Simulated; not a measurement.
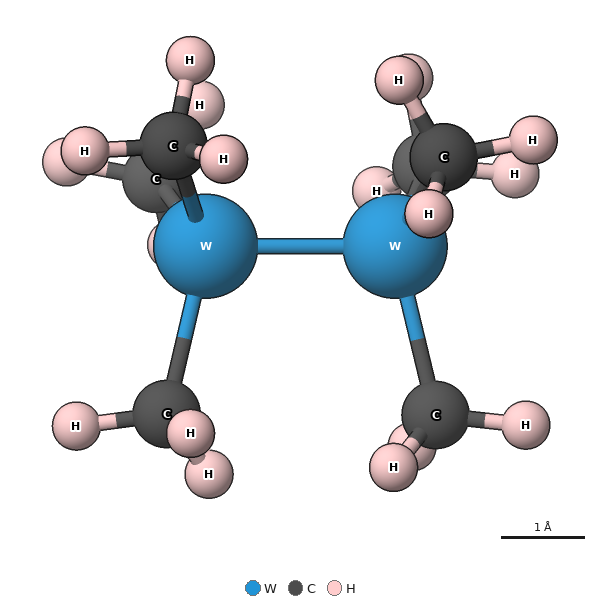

Figure 1. The input geometry (ball-and-stick view, seen on its broad side). Sticks mark near contacts.

# C$_{6}$H$_{18}$W$_{2}$: single-point calculation

System: C$_{6}$H$_{18}$W$_{2}$ (W2(Me)6).
Method: RKS BLYP-D4/def2-TZVP.

The geometry comes from this level: r2SCAN-D4/def2-SVP.

Input
```yaml
crystal:
  periodic: [false, false, false]
  atoms:
    - {symbol: W, position_ang: [0.927882, -0.572516, -0.374756]}
    - {symbol: C, position_ang: [1.694178, -1.461913, 1.377382]}
    - {symbol: C, position_ang: [0.131592, -1.928945, -1.779859]}
    - {symbol: C, position_ang: [2.138976, 0.945426, -1.197626]}
    - {symbol: W, position_ang: [-0.928041, 0.572157, 0.374515]}
    - {symbol: C, position_ang: [-2.528597, -0.408856, -0.586672]}
    - {symbol: C, position_ang: [-0.581062, 2.547158, -0.279054]}
    - {symbol: C, position_ang: [-0.855314, 0.306680, 2.465559]}
    - {symbol: H, position_ang: [2.688292, -1.906982, 1.170242]}
    - {symbol: H, position_ang: [0.993763, -2.290182, 1.615146]}
    - {symbol: H, position_ang: [1.761446, -0.834043, 2.282577]}
    - {symbol: H, position_ang: [-0.128016, -1.311997, -2.665978]}
    - {symbol: H, position_ang: [-0.782314, -2.480169, -1.498715]}
    - {symbol: H, position_ang: [0.911868, -2.653846, -2.087985]}
    - {symbol: H, position_ang: [1.652275, 1.695260, -1.844859]}
    - {symbol: H, position_ang: [2.991138, 0.493185, -1.744016]}
    - {symbol: H, position_ang: [2.548785, 1.495780, -0.324439]}
    - {symbol: H, position_ang: [-3.466874, 0.161554, -0.433299]}
    - {symbol: H, position_ang: [-2.632430, -1.381603, -0.061147]}
    - {symbol: H, position_ang: [-2.417525, -0.638931, -1.660369]}
    - {symbol: H, position_ang: [0.427358, 2.968073, -0.124288]}
    - {symbol: H, position_ang: [-1.331444, 3.229646, 0.168600]}
    - {symbol: H, position_ang: [-0.752737, 2.525768, -1.375985]}
    - {symbol: H, position_ang: [-0.637536, -0.705950, 2.846616]}
    - {symbol: H, position_ang: [-0.029768, 0.962856, 2.813670]}
    - {symbol: H, position_ang: [-1.795887, 0.672370, 2.924733]}
basis:
  gaussian: {orbitals: def2-TZVP, initial_orbitals: start.molden}
hamiltonian: {xc: {name: BLYP}, dispersion: d4}
scf: {omitted_lower_state_checks: [starts]}
output: {orbitals: {seedname: orbitals}}
```

Hardware: 4 threads of Arm Neoverse V2, 23 GiB of memory available, shared host.

Launched with:
```bash
dft run in.yaml --threads 4 --pin off --events-out ev --progress --plain --max-ram 6963MiB
```

What the program printed
```
Functional definition: BLYP
  name "BLYP"
  cite "Becke, Phys. Rev. A 38, 3098 (1988) doi:10.1103/PhysRevA.38.3098"
  cite "Lee, Yang & Parr, Phys. Rev. B 37, 785 (1988) doi:10.1103/PhysRevB.37.785"
  parameter beta = 0.0042
  parameter a = 0.04918
  parameter b = 0.132
  parameter c = 0.2533
  parameter d = 0.349
  exchange = b88_x(beta = beta)
  correlation = lyp_c(a = a, b = b, c = c, d = d)
these checks for a lower state are left out or cut short: starts
2520 factors; their error is unknown
mean field evaluation 1: about -10164.4122 eV, gradient 1.8e1 eV
mean field evaluation 2: about -10164.9365 eV, gradient 4.9e-1 eV
mean field evaluation 4: about -10164.8788 eV, gradient 4.8e-3 eV
mean field -10164.87879262 eV, -373.5524056266 hartree, gradient 2.3e-5 eV, S^2 0.000000; 0 other end points of the search recorded, 0 dependent functions left out
reference -10164.87937296 eV, -373.5524269535 hartree; 41, 41 occupied and 333, 333 virtual orbitals, 2520 factors
Total energy: -10166.54673536 eV, -373.6137013915 hartree
Checks for a lower state left out: starts
```

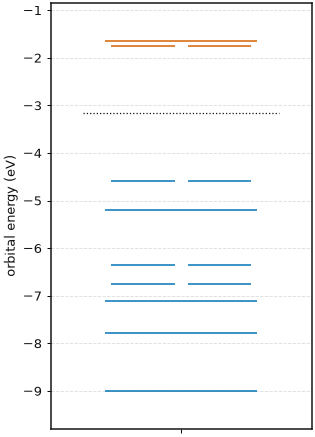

Figure 2. Orbital energies near the frontier; the dotted line parts filled from empty levels, and levels within 0.02 eV of each other stand side by side. Highest filled −4.59 eV, lowest empty −1.74 eV, 2.85 eV apart.

Results in brief

```tsv
quantity	value
outcome	converged
total energy	−10166.5467 eV
mean-field energy	−10164.8794 eV
dispersion energy	−1.6674 eV
SCF solution under orbital rotations	stable
HOMO	−4.59 eV
LUMO	−1.74 eV
wall time	8.5 s (CPU time 31 s)
peak memory	0.8 GiB
```
